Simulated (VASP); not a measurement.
# ZrS₂: electron bands

ZrS₂ (space group P3̄m1, No. 164), a = 3.693 Å and c = 6.061 Å. The bands below were computed with r²SCAN in VASP (6 × 6 × 3 k-points). Zero is the top of the valence band.

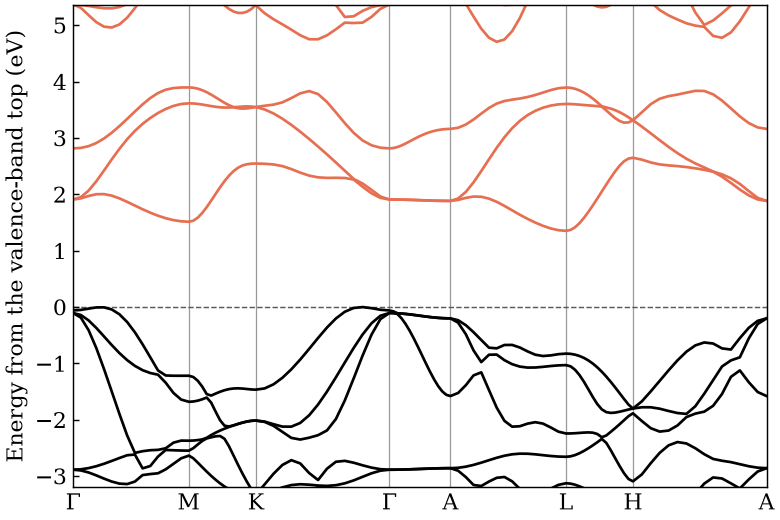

Along this path the valence-band top lies between Γ and K (about 20 % of the way from Γ) and the conduction-band bottom at L. That makes an indirect gap of 1.35 eV. Vertical transitions start at 1.97 eV, at Γ. Another maximum, between Γ and M (about 27 % of the way from Γ), lies only 5 meV lower.

| point | highest filled (eV) | lowest empty (eV) | difference (eV) |
| --- | --- | --- | --- |
| Γ | −0.06 | 1.91 | 1.97 |
| M | −1.22 | 1.51 | 2.73 |
| K | −1.47 | 2.55 | 4.01 |
| A | −0.20 | 1.88 | 2.08 |
| L | −0.83 | 1.35 | 2.18 |
| H | −1.80 | 2.65 | 4.45 |

Run time: 3.5 min on 2 MPI ranks of AMD EPYC 7R43 (Zen 3), shared host (VASP, SCF and bands, r2SCAN, ZrS2, 3 atoms, k-mesh 6×6×3, cutoff 400 eV).
